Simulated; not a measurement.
**Th2TeN2: band edges against volume**

How does the volume move the gap of Th2TeN2?

Calculated with an electronic-structure code; DFT PBEsol, scalar-relativistic, plane waves, PAW.

## (1) The starting structure

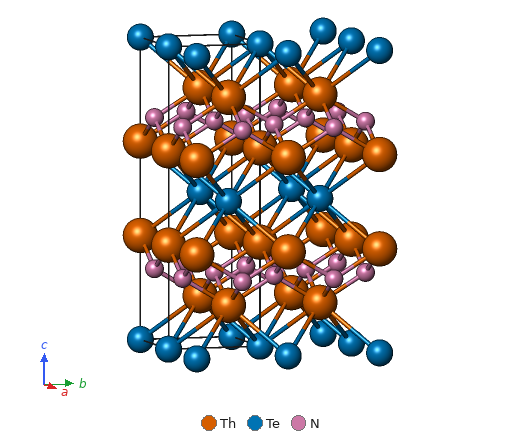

Start, viewed slightly off an axis; thorium orange, tellurium blue, nitrogen pink. 2×2×1 cells are drawn. This picture shows the conventional cell, with its axes. Some periodic images of atoms are drawn too.

## (2) Run at the given cell

The cell keeps its given size, so that the results do not carry the functional's error in volume. The ions relax in it.

Input file input.yaml:

```yaml
crystal:
  lattice:
    - [-2.04695, 2.04695, 6.507]
    - [2.04695, -2.04695, 6.507]
    - [2.04695, 2.04695, -6.507]
  atoms:
    - { symbol: Th, position: [0.344, 0.344, 0.0] }
    - { symbol: Th, position: [0.656, 0.656, 0.0] }
    - { symbol: Te, position: [0.0, 0.0, 0.0] }
    - { symbol: "N", position: [0.25, 0.75, 0.5] }
    - { symbol: "N", position: [0.75, 0.25, 0.5] }
kpoints:
  mp_grid: { grid: [10, 10, 10] }
hamiltonian:
  xc: pbesol
scf:
  occupations: { method: gaussian, width: 0.02 }
output:
  forces: true
  stress: true
  eigenvalues: true
  populations: true
relax:
  adjacent_minimum: "off"
  f_tol: 0.001
  max_steps: 60
```

Started as:

```sh
> dft run input.yaml --threads 4 --pin off --max-ram 9216MiB --backend cpu --events-out ev --progress --plain --runs-dir out
```

Numbers of over 12 decimals in the logs are rounded to 6 here.

Log:

```text
Warning: output.stress: scf.convergence.dr2_threshold = 1e-9 eV (the default of a walk held to its f_tol) is looser than the 5e-10 eV advised for a printed stress (1e-10 eV for each atom of the cell: 5). What an SCF threshold leaves in a stress goes as its square root, and in the free energy as the threshold itself, and one threshold admits the most on a small cell: [figures from the program's tests cut] Every solve  [...]
basis.fft_grid_basis auto: the FFT boxes are laid along the combinations [[1, 0, 1], [0, 1, 1], [0, 0, 1]] of the cell's own vectors, 4.094, 4.094 and 7.122 Å long. The dense box has 30×30×48 points. Along the cell's own vectors, as sized, it would have 48×48×48, 2.56 times as many. Of the 16 symmetry operations that the crystal satisfies within crystal.symmetry.tolerance (time reversal apart; of a slab, those that k [...]
Th: projections on atomic orbitals take those of the free atom [Xe 4f14 5d10] 5f0 6s2 6p6 6d2 7s2, of charge +0.00 (hamiltonian.pseudopotentials.projection_atoms); the dataset's partial waves leave at most 9.8e-5 of an orbital's norm unspanned inside its sphere
Engine: dft, aarch64-unknown-linux-gnu
Pseudopotentials: kind: paw
Pseudopotential: Th, paw, valence charge 12, recommended cutoff 420 eV (normal), Th.paw
Pseudopotential: Te, paw, valence charge 16, recommended cutoff 420 eV (normal), Te.paw
Pseudopotential: N, paw, valence charge 5, recommended cutoff 420 eV (normal), N.paw
Functional definition: PBEsol
  exchange = pbesol_x
  correlation = pbesol_c
Crystal: 5 atoms, lattice volume = 109.057 Å³
Basis set: ecut = 420 eV, 2137 PW (Γ), FFT grids on a1+a3, a2+a3, a3, exchange–correlation on 60×60×96 points (8 copies of the dense FFT grid, shifted against one another)
Bands: 30, of which v1, the nominal top of the filled ones, is band 25 counted from 1 (24 counted from 0)
Symmetry: 16 space group operations
Space group: I4/mmm (ITA 139), of the structure as read, at distance tolerance 4.8e-5 Å
k-points: 102 of 1000
Non-local potential: Th, projectors of the file, l = 0: 3, l = 1: 2, l = 2: 2, l = 3: 3
Non-local potential: Te, projectors of the file, l = 0: 2, l = 1: 2, l = 2: 2, l = 3: 2
Non-local potential: N, projectors of the file, l = 0: 2, l = 1: 2, l = 2: 1
PAW form: soft (Blöchl's): semilocal exchange-correlation on the pseudo side does not see the compensation charge
PAW frozen core: Th, regenerated for the run's functional, and the local potential with it (the file was generated under x = pbe(κ = 0.804, μ = 0.219515), c = pbe(β = 0.066725))
PAW frozen core: Te, regenerated for the run's functional, and the local potential with it (the file was generated under x = pbe(κ = 0.804, μ = 0.219515), c = pbe(β = 0.066725))
PAW frozen core: N, regenerated for the run's functional, and the local potential with it (the file was generated under x = pbe(κ = 0.804, μ = 0.219515), c = pbe(β = 0.066725))
PAW one-centre angular grid: Th, 590 points (default); XC on 64 Gauss nodes
PAW one-centre angular grid: Te, 590 points (default); XC on 64 Gauss nodes
PAW one-centre angular grid: N, 110 points (default); XC on 64 Gauss nodes
Initial density: superposition of atomic densities (neutral atoms: chi_scale 0, normalization atom), corrected by the library's trained network
Initial wavefunctions: pseudopotential atomic-orbital guess
Functional: x = pbesol(κ = 0.804, μ = 0.123457), c = pbesol(β = 0.046)
SCF iter   1: F=—  HF=-33779.859743 eV  |F-HF|=—  |Δ(HF+E_count)|=         —  Δρ=1.05e-2  dr2=1.36e-1  ethr=1.77e-3  ⟨swp⟩=7.4  Hψ=14740  notcnv=0
preconditioner: auto → Resta (q_TF=auto, 2.396 Å⁻¹)  ε∞=4.8  [insulator: Δε(μ)=1.085 eV  Ē_g=10.980 eV  σ=0.020 eV  W_gap=1.00  n_scr=32 (ndim 8)  ℏωp=21.3 eV  f_vac=0.000  D(μ)=0.00/eV (n_scr^D=0)  ε∞_Penn≈4.8]
SCF iter   2: F=—  HF=-33779.837513 eV  |F-HF|=—  |Δ(HF+E_count)|=   2.22e-2  Δρ=3.95e-3  dr2=1.73e-2  ethr=2.71e-4  ⟨swp⟩=3.2  Hψ=5830  notcnv=0  defer=102
SCF iter   3: F=—  HF=-33779.835540 eV  |F-HF|=—  |Δ(HF+E_count)|=   1.97e-3  Δρ=1.74e-3  dr2=2.29e-3  ethr=3.46e-5  ⟨swp⟩=3.0  Hψ=4813  notcnv=0  defer=102
SCF iter   4: F=—  HF=-33779.836163 eV  |F-HF|=—  |Δ(HF+E_count)|=   6.23e-4  Δρ=2.46e-4  dr2=6.37e-5  ethr=4.59e-6  ⟨swp⟩=2.1  Hψ=4570  notcnv=0  defer=102
SCF iter   5: F=—  HF=-33779.836197 eV  |F-HF|=—  |Δ(HF+E_count)|=   3.36e-5  Δρ=5.16e-5  dr2=3.13e-6  ethr=1.27e-7  ⟨swp⟩=2.2  Hψ=4888  notcnv=0  defer=102
SCF iter   6: F=—  HF=-33779.836198 eV  |F-HF|=—  |Δ(HF+E_count)|=   1.25e-6  Δρ=9.45e-6  dr2=1.02e-7  ethr=6.25e-9  ⟨swp⟩=2.2  Hψ=4492  notcnv=0  defer=102
SCF iter   7: F=-33779.836198 eV  HF=-33779.836198 eV  |F-HF|=8.22e-10  |Δ(HF+E_count)|=   4.12e-8  Δρ=1.66e-6  dr2=2.96e-9  ethr=2.00e-10  ⟨swp⟩=12.7  Hψ=14553  notcnv=0
SCF 1 converged in 7 iterations: F = -33779.836198 eV  dr2 = 2.96e-9
  greatest PAW one-centre occupation: 0.998 electrons in one spin orbital (limit 2), on the Te atom at site 2 (counted from 0), in its partial waves of l = 2
relax step   1: F+E_penalty+E_count = -33779.83619784 eV  Δ(F+E_penalty+E_count) = +0.000e0 eV  max|allowed force component| = 2.433e0 eV/Å  Δτ_max = 0.0000 Å  (7 SCF iters, dr2 threshold 1.00e-7 eV, accepted)
Initial density: handed on by an earlier stage of this run
Initial wavefunctions: those handed on with the density
iter 1 solved again at ethr=1.04e-3 eV; its pass at ethr=3.10e-3 eV (dr2=5.22e-1 eV) is discarded
SCF iter   1: F=—  HF=-33779.893056 eV  |F-HF|=—  |Δ(HF+E_count)|=         —  Δρ=2.23e-2  dr2=5.27e-1  ethr=1.04e-3  ⟨swp⟩=1.2  Hψ=19427  notcnv=0  defer=57
preconditioner: auto → Resta (q_TF=auto, 2.396 Å⁻¹)  ε∞=4.4  [insulator: Δε(μ)=1.592 eV  Ē_g=11.513 eV  σ=0.020 eV  W_gap=1.00  n_scr=32 (ndim 8)  ℏωp=21.3 eV  f_vac=0.000  D(μ)=0.00/eV (n_scr^D=0)  ε∞_Penn≈4.4]
SCF iter   2: F=—  HF=-33779.793361 eV  |F-HF|=—  |Δ(HF+E_count)|=   9.97e-2  Δρ=8.27e-3  dr2=4.94e-2  ethr=1.04e-3  ⟨swp⟩=3.0  Hψ=4781  notcnv=0  defer=59
SCF iter   3: F=—  HF=-33779.784751 eV  |F-HF|=—  |Δ(HF+E_count)|=   8.61e-3  Δρ=4.24e-3  dr2=1.18e-2  ethr=9.89e-5  ⟨swp⟩=3.6  Hψ=5982  notcnv=0  defer=102
SCF iter   4: F=—  HF=-33779.784302 eV  |F-HF|=—  |Δ(HF+E_count)|=   4.50e-4  Δρ=1.87e-3  dr2=2.46e-3  ethr=2.36e-5  ⟨swp⟩=2.3  Hψ=3436  notcnv=0  defer=102
SCF iter   5: F=—  HF=-33779.784167 eV  |F-HF|=—  |Δ(HF+E_count)|=   1.35e-4  Δρ=4.12e-4  dr2=1.26e-4  ethr=4.92e-6  ⟨swp⟩=2.8  Hψ=5212  notcnv=0  defer=102
SCF iter   6: F=-33779.784170 eV  HF=-33779.784171 eV  |F-HF|=4.58e-7  |Δ(HF+E_count)|=   3.89e-6  Δρ=4.99e-5  dr2=2.22e-6  ethr=2.00e-7  ⟨swp⟩=12.1  Hψ=18228  notcnv=0
SCF 2 converged in 6 iterations: F = -33779.784170 eV  dr2 = 2.22e-6
relax step   2: F+E_penalty+E_count = -33779.78417021 eV  Δ(F+E_penalty+E_count) = +5.203e-2 eV  max|allowed force component| = 2.801e0 eV/Å  Δτ_max = 0.1950 Å  (6 SCF iters, dr2 threshold 1.00e-4 eV, rejected (line search))
SCF iter   1: F=—  HF=-33780.095061 eV  |F-HF|=—  |Δ(HF+E_count)|=         —  Δρ=1.17e-2  dr2=1.47e-1  ethr=2.77e-3  ⟨swp⟩=7.0  Hψ=11447  notcnv=0  defer=1
preconditioner: auto → Resta (q_TF=auto, 2.396 Å⁻¹)  ε∞=4.6  [insulator: Δε(μ)=1.464 eV  Ē_g=11.194 eV  σ=0.020 eV  W_gap=1.00  n_scr=32 (ndim 8)  ℏωp=21.3 eV  f_vac=0.000  D(μ)=0.00/eV (n_scr^D=0)  ε∞_Penn≈4.6]
SCF iter   2: F=—  HF=-33780.070019 eV  |F-HF|=—  |Δ(HF+E_count)|=   2.50e-2  Δρ=4.47e-3  dr2=1.48e-2  ethr=2.95e-4  ⟨swp⟩=2.5  Hψ=5573  notcnv=0  defer=101
SCF iter   3: F=—  HF=-33780.067378 eV  |F-HF|=—  |Δ(HF+E_count)|=   2.64e-3  Δρ=2.31e-3  dr2=3.29e-3  ethr=2.96e-5  ⟨swp⟩=3.2  Hψ=4960  notcnv=0  defer=102
SCF iter   4: F=—  HF=-33780.067167 eV  |F-HF|=—  |Δ(HF+E_count)|=   2.11e-4  Δρ=1.01e-3  dr2=6.66e-4  ethr=6.57e-6  ⟨swp⟩=2.1  Hψ=3361  notcnv=0  defer=102
SCF iter   5: F=—  HF=-33780.067120 eV  |F-HF|=—  |Δ(HF+E_count)|=   4.74e-5  Δρ=2.19e-4  dr2=3.15e-5  ethr=1.33e-6  ⟨swp⟩=2.4  Hψ=5027  notcnv=0  defer=102
SCF iter   6: F=—  HF=-33780.067132 eV  |F-HF|=—  |Δ(HF+E_count)|=   1.24e-5  Δρ=3.08e-5  dr2=7.64e-7  ethr=6.30e-8  ⟨swp⟩=2.9  Hψ=5457  notcnv=0  defer=102
SCF iter   7: F=-33780.067132 eV  HF=-33780.067132 eV  |F-HF|=8.62e-9  |Δ(HF+E_count)|=   7.99e-8  Δρ=4.13e-6  dr2=1.67e-8  ethr=2.00e-10  ⟨swp⟩=13.6  Hψ=16590  notcnv=0
SCF 3 converged in 7 iterations: F = -33780.067132 eV  dr2 = 1.67e-8
relax step   3: F+E_penalty+E_count = -33780.06713193 eV  Δ(F+E_penalty+E_count) = -2.309e-1 eV  max|allowed force component| = 4.177e-2 eV/Å  Δτ_max = 0.0951 Å  (7 SCF iters, dr2 threshold 1.00e-7 eV, accepted)
[...]
relax step   4: F+E_penalty+E_count = -33780.06719615 eV  Δ(F+E_penalty+E_count) = -6.422e-5 eV  max|allowed force component| = 1.705e-3 eV/Å  Δτ_max = 0.0015 Å  (5 SCF iters, dr2 threshold 1.09e-7 eV, accepted)
[...]
relax step   5: F+E_penalty+E_count = -33780.06719615 eV  Δ(F+E_penalty+E_count) = -2.838e-10 eV  max|allowed force component| = 1.692e-3 eV/Å  Δτ_max = 0.0000 Å  (3 SCF iters, accepted)
SCF iter   1: F=—  HF=-33780.067185 eV  |F-HF|=—  |Δ(HF+E_count)|=         —  Δρ=1.21e-5  dr2=1.63e-7  ethr=2.80e-9  ⟨swp⟩=3.0  Hψ=10173  notcnv=0  defer=83
preconditioner: auto → Resta (q_TF=auto, 2.396 Å⁻¹)  ε∞=4.6  [insulator: Δε(μ)=1.570 eV  Ē_g=11.251 eV  σ=0.020 eV  W_gap=1.00  n_scr=32 (ndim 8)  ℏωp=21.3 eV  f_vac=0.000  D(μ)=0.00/eV (n_scr^D=0)  ε∞_Penn≈4.6]
SCF iter   2: F=—  HF=-33780.067196 eV  |F-HF|=—  |Δ(HF+E_count)|=   1.09e-5  Δρ=4.68e-6  dr2=1.78e-8  ethr=3.26e-10  ⟨swp⟩=2.0  Hψ=5088  notcnv=0  defer=83
SCF iter   3: F=—  HF=-33780.067196 eV  |F-HF|=—  |Δ(HF+E_count)|=   3.37e-9  Δρ=2.40e-6  dr2=3.64e-9  ethr=3.55e-11  ⟨swp⟩=2.0  Hψ=4789  notcnv=0  defer=83
SCF iter   4: F=-33780.067196 eV  HF=-33780.067196 eV  |F-HF|=1.46e-11  |Δ(HF+E_count)|=  2.04e-10  Δρ=6.30e-7  dr2=2.62e-10  ethr=2.00e-12  ⟨swp⟩=8.0  Hψ=13907  notcnv=0
SCF 6 converged in 4 iterations: F = -33780.067196 eV  dr2 = 2.62e-10
relax step   6: F+E_penalty+E_count = -33780.06719623 eV  Δ(F+E_penalty+E_count) = -7.457e-8 eV  max|allowed force component| = 8.915e-4 eV/Å  Δτ_max = 0.0001 Å  (4 SCF iters, accepted)
SCF converged after 4 iterations
Free energy (F): -33780.067196 eV
Harris-Foulkes:  -33780.067196 eV  (|F-HF|=1.46e-11)
Internal energy: -33780.067196 eV  (E = F + TS)
E sigma→0 (E₀):  -33780.067196 eV
Fermi energy:    12.998369 eV
--- Per-component energies (eV) ---
  E_band       = -202.561109
  E_kinetic    = 898.056808
  E_local      = -2319.061639  (includes V_loc(G=0)·N_el)
  E_nonlocal   = 105.551601
  E_hartree    = 1121.922557
  E_xc         = -1017.411046
  E_vxc        = -615.727796  (∫ρ·V_xc dr)
  E_paw        = -28578.462705  (= ΣΔE_a)
  E_vpaw       = -515.225382  (= ΣTr[D̂ρ^β])
  E_aug_tail   = -0.000022  (compensation charges beyond the density's cutoff)
  E_ewald      = -3991.368421
  E_core_change = 0.705670  (= ΣΔE_core)
  E_smearing   = -0.000000  (= −TS)
  E_closure    = -0.000000  (closes the sum)
  Σ components = -33780.067196   (vs F -33780.067196, Δ=0.00e0)
--- Forces (eV/Å), atoms counted from 1 ---
  atom   1  Th     0.00000000     0.00000000    -0.00089146
  atom   2  Th     0.00000000     0.00000000     0.00089146
  atom   3  Te    -0.00000000     0.00000000     0.00000000
  atom   4  N     -0.00000000     0.00000000     0.00000000
  atom   5  N     -0.00000000     0.00000000     0.00000000
  max |Σ_I F_I| component: 8.67e-18 eV/Å
--- Stress (GPa, compression-positive) ---
       -2.397647       0.000000       0.000000
        0.000000      -2.397647       0.000000
        0.000000       0.000000      -1.547283
  P = ⅓ Tr σ = -2.1142 GPa (-21.142 kbar)
--- Band table (eV; the first three rows and the last of 102) ---
  k-point 0: bands = [... 21 lower, 10.2493, 11.4870, 12.2131, 12.2131, 13.7834, 14.7002, 14.8162, 14.8716, ... 1 higher]
  k-point 1: bands = [... 21 lower, 10.3684, 11.4489, 11.4893, 11.8846, 14.0534, 14.8807, 15.0788, 15.1073, ... 1 higher]
  k-point 2: bands = [... 21 lower, 10.3896, 10.5044, 11.1911, 11.5486, 14.3047, 14.9606, 15.0389, 15.1507, ... 1 higher]
  k-point 101: bands = [... 21 lower, 10.7039, 10.7039, 11.7989, 11.7989, 13.8807, 13.9125, 14.8718, 15.4560, ... 1 higher]
--- Relaxed structure (6 steps of the walk, 5 accepted, 0 SCFs on fresh bases) ---
  F+E_penalty+E_count = -33780.06719623 eV   max|allowed force component| = 8.915e-4 eV/Å
  atoms:
    - { symbol: Th, position: [0.336816, 0.336816, 0] }
    - { symbol: Th, position: [0.663184, 0.663184, 0] }
    - { symbol: Te, position: [-2.132747473154212e-19, -2.132747473154212e-19, 0] }
    - { symbol: N, position: [0.25, 0.75, 0.5] }
    - { symbol: N, position: [0.75, 0.25, 0.5] }
--- Löwdin populations: 5 sites ---
  site symbol       q [e]
     0     Th     11.3786
     1     Th     11.3786
     2     Te     16.2923
     3      N      5.4267
     4      N      5.4267
  spilling = 0.001939 (of n_electrons = 50.000000)
```

The job ended after 35 s (4 threads of Arm Neoverse V2, shared host; peak memory 0.63 GiB; 2.3 min of CPU time).

Step by step:

| step | energy less that of the first step (eV) | largest force component (eV/Å) |
| --- | --- | --- |
| 1 | 0.0000 | 2.4333 |
| 2 | 0.0520 | 2.8012 |
| 3 | -0.2309 | 0.0418 |
| 4 | -0.2310 | 0.0017 |
| 5 | -0.2310 | 0.0017 |
| 6 | -0.2310 | 0.0009 |

Relaxation step 2 was tried and not accepted.

The run keeps the 16 symmetry operations that it works with, so distortions that break them were not tested.

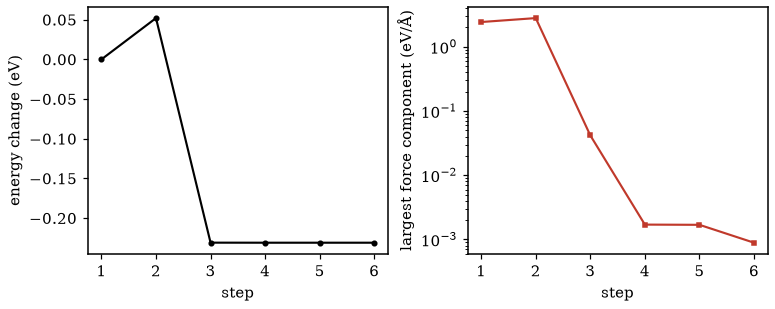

Energy and largest force along the relaxation.

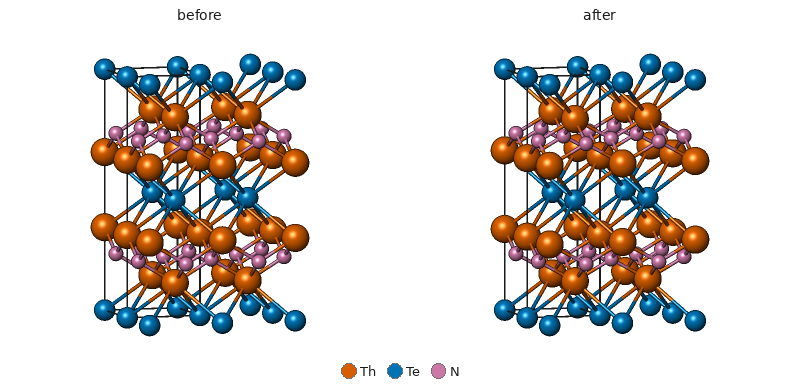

Before and after, at one scale.

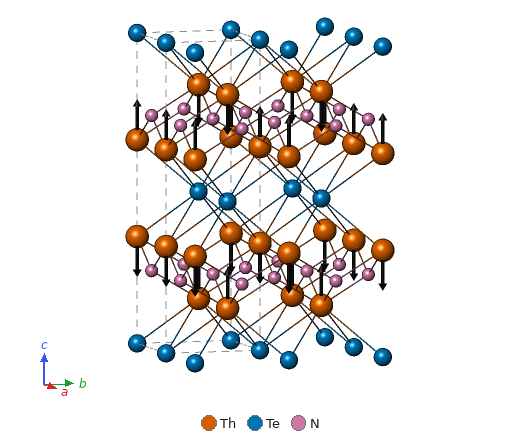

Displacements in the relaxation, exaggerated; the longest in the cell stands for 0.09 Å. 2×2×1 conventional cells are drawn. Some periodic images of atoms are drawn too.

The atoms that moved most (Å):

| atom | dx | dy | dz | length |
| --- | --- | --- | --- | --- |
| Th1 | 0.000 | 0.000 | -0.093 | 0.093 |
| Th2 | 0.000 | 0.000 | 0.093 | 0.093 |

Final coordinates:

```xyz
5
Lattice="-2.0469 2.0469 6.5070 2.0469 -2.0469 6.5070 2.0469 2.0469 -6.5070" Properties=species:S:1:pos:R:3 pbc="T T T"
Th    0.0000    0.0000    4.3833
Th    0.0000    0.0000    8.6307
Te    0.0000    0.0000    0.0000
N     2.0469    0.0000    3.2535
N     0.0000    2.0469    3.2535
```

Numbers from this step:

- free energy: -33780.0672 eV
- pressure: -2.114 GPa
- energy per atom: -6756.0134 eV
- volume per atom: 21.81 Å³/atom
- VBM k: 0, 0, 0
- CBM k: 0, 0, 0
- gap on the ground-state mesh: 1.570 eV
- direct gap on the ground-state mesh: 1.570 eV

The relaxation ends 46 meV an atom lower, with a largest force component of 8.9e-4 eV/Å.

[end of part 1 of 4]

[Launcher and loader lines and one remark on files are left out of these logs.]

[Logs are printed without paths, hosts, clocks, repeated set-up lines and the standing remarks that a program may print on its own settings, such as how far it seeks lower states.]

[Hosts, paths, dates, database ids (printed as entryN), source tags and the programs' standing remarks are cut or masked in the printed files.]
